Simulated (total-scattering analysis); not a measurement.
# Chemical order in liquid Al₇₈Mg₂₂

The sample is liquid Al₇₈Mg₂₂ at 1200 K, 400 atoms in a periodic box. The method: classical molecular dynamics, MEAM Al-Si-Mg-Cu-Fe potential (Jelinek et al., Phys. Rev. B 85, 245102 (2012)). The density is 1.98 g/cm³. All curves are averages over 8.4 ps. How it was made: 400 atoms placed at random at 2.16 g/cm³, melted at 1260 K for 8 ps, cooled at 200 K/ps. Whether it lies above its melting point isn't tested.

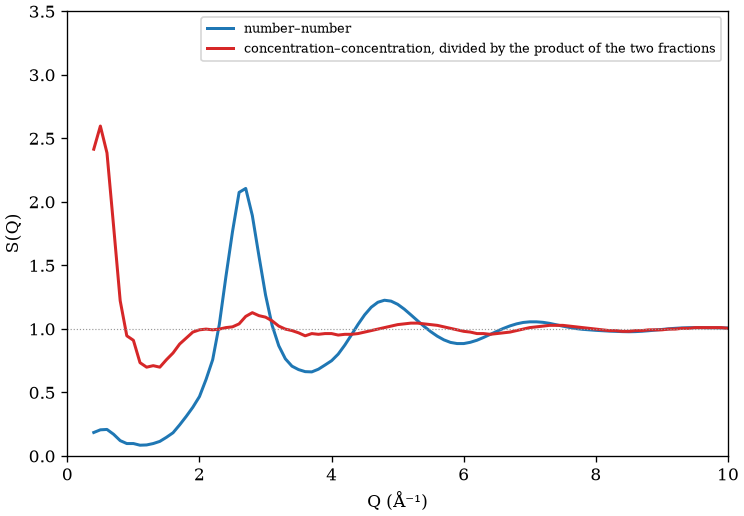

The number–number function only asks where atoms sit, not which kind they are. It is highest at 2.66 Å⁻¹. The concentration function asks how Mg and Al are spread over those places. In a random mix it would be 1 at every Q. Here it rises to 2.6 at 0.50 Å⁻¹, at smaller Q than the distance between neighbours would give: some regions are richer in Mg, others in Al, on a scale of 2π/0.50 = 13 Å or so. Counted within 3.9 Å, 67 % of the neighbours of Mg are Al, which makes up 78 % of all atoms, and 17 % of those of Al are Mg (22 % of all atoms): like neighbours are preferred.

Unless a measurement is named, the values are calculated.

Cost of the run (LAMMPS, dynamics of 27345 steps in all, Mg87Al313, 400 atoms): 70 s of wall time on 1 thread of Arm Neoverse V2, shared host.
